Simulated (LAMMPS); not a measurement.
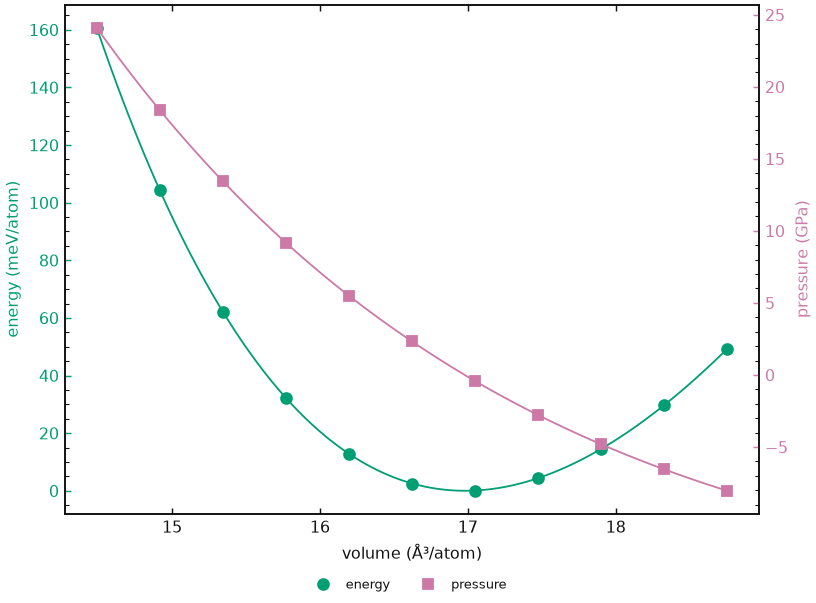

The figure shows the energy and pressure against volume for Ag, space group Fm-3m (No. 225).

Cell as given: a = 2.889 Å, b = 2.889 Å, c = 2.889 Å, α = 60.00°, β = 60.00°, γ = 60.00°; 1 atom.

Method: interatomic potential or force field; energies at scaled volumes of the given cell, shape and fractions fixed unless a setting frees them, counted from the fit's minimum, third-order Birch-Murnaghan fit (LAMMPS 22 Jul 2025 update 4).

- method: MEAM
- potentials: library.meam

Question: Give the fitted equation-of-state parameters.

Answer: A third-order Birch–Murnaghan fit gives V0 = 16.98 Å³/atom, B0 = 104 GPa and B′ = 4.8.

Question: What does the pressure do across the range?

Answer: It falls from 24.10 GPa at volume 14.49 Å³/atom to −8.04 GPa at 18.75 Å³/atom, and changes sign near 16.98 Å³/atom.

The LAMMPS run behind this took 0.2 s of wall time on one thread of Intel Xeon Platinum 8375C (Ice Lake). The command was `lmp -in in.lammps -log none -nocite`. The host was shared, so the time is rough.
